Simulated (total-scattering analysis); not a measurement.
# Liquid Pt: structure factor

600 atoms of liquid Pt at 2200 K were simulated by classical molecular dynamics, EAM universal-3 functions (Foiles, Baskes and Daw, Phys. Rev. B 33, 7983 (1986)). The density is 22.84 g/cm³, the mean pressure 40.0 GPa. All curves are averages over 8.0 ps. How it was made: 600 atoms placed at random at 19.1 g/cm³, melted at 2760 K for 8 ps, cooled at 100 K/ps.

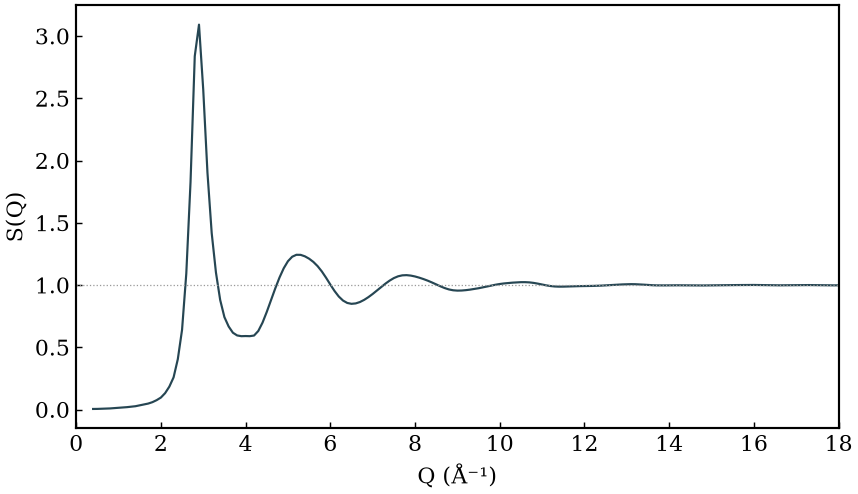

The highest peak, about 3.1, stands at 2.88 Å⁻¹. With a single element every pair has the same weight, so X-rays and neutrons give the same S(Q). The nearest neighbours lie 2.60 Å apart, so the product of peak position and distance is 7.5. For close-packed liquid metals it lies between 7.3 and 7.8. Further peaks follow at 5.2 and 7.8 Å⁻¹, lower and lower as S(Q) settles to 1.

Run time: 10 s on 1 thread of Arm Neoverse V1, shared host (LAMMPS, dynamics of 14371 steps in all, Pt, 600 atoms).
